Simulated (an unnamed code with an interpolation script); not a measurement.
# What G₀W₀ does to the density of states of SnO₂

Cassiterite (SnO₂) (space group P4₂/mnm, No. 136), with a = 4.738 Å and c = 3.187 Å. LDA levels and G₀W₀ quasiparticle levels, both computed with an electronic-structure code and interpolated to a dense mesh through Wannier functions; each level is drawn as a Gaussian (σ = 0.27 eV), and only the bands next to the gap are shown, the empty ones as far up as the interpolation can be trusted.

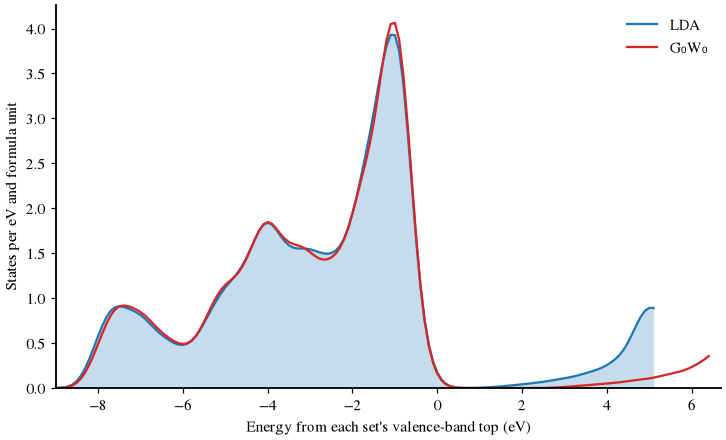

The quasiparticle correction widens the gap from 1.11 to 2.78 eV. The filled bands in the plot are 8.31 eV wide in LDA and 8.30 eV in G₀W₀. Basis and mesh are finite, so the G₀W₀ gap isn't fully converged. It also depends on the LDA levels that it starts from.

Wall times in the study that this comes from, which may hold more runs than are used here (LDA, SnO2, 6 atoms, k-mesh 4×4×6, cutoff 420 eV), all on 1 × NVIDIA GB200 (shared by up to 2 runs) with 16 threads of Arm Neoverse V2, shared host:

| run | empty bands | screening cutoff | frequencies | wall time |
| --- | --- | --- | --- | --- |
| SCF and Wannier overlaps | – | – | – | 6 s |
| G0W0 | 328 | 160 eV | contour deformation | 13 s |
